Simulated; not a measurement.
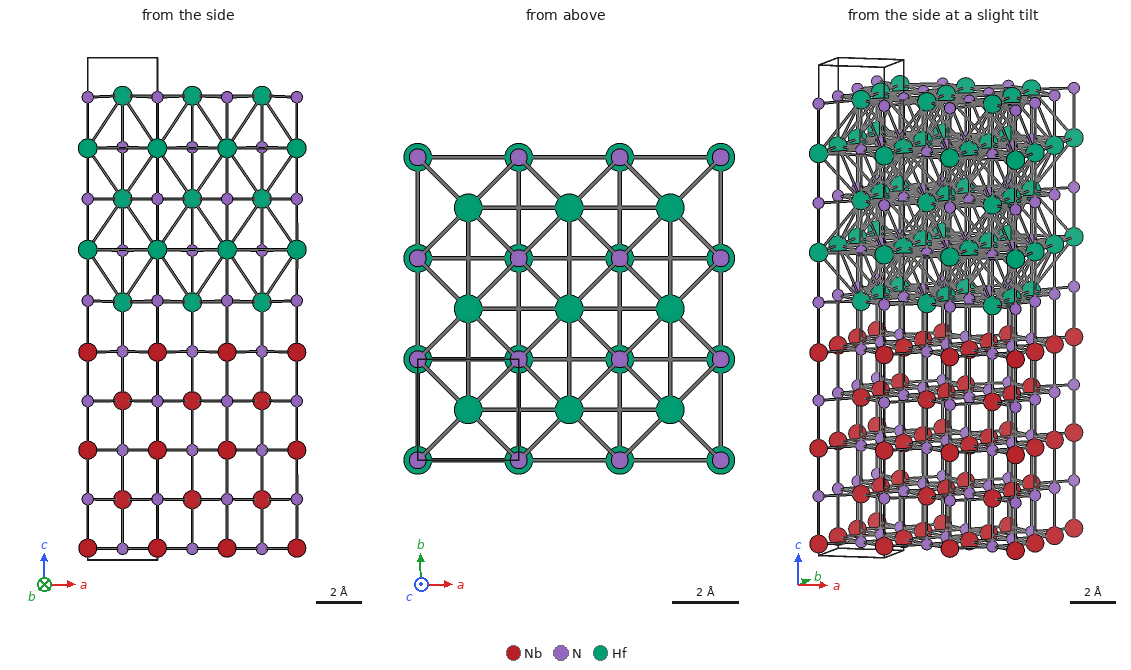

A ball-and-stick picture of a periodic stack of two materials, seen from the side, from above and from the side at a slight tilt; the box is the simulation cell in a reduced setting, and 3×3 cells are drawn in the plane (a layer on the cell's face shows at both ends).

What does the stack consist of?

NbN (1 0 0) (Fm-3m, 10 atoms) and HfN (1 0 0) (Fm-3m, 10 atoms).

Give the in-plane cell and the period of the stack.

The in-plane vectors are 3.10 and 3.10 Å long, those of NbN, to which HfN is strained; the stack repeats after 22.3 Å.

The atoms and the stacking vector were relaxed with DFT PBEsol, scalar-relativistic, plane waves, PAW, the in-plane cell held. The two parents, named as they started, are listed structures, not always the stable forms, and thin layers can change their stacking on relaxation.

The PBEsol cell relaxation behind this (20 atoms in its input) took 9.1 min on 2 threads of Arm Neoverse V2, with a peak memory of 1.9 GiB. The host was shared, and the program was a development build.
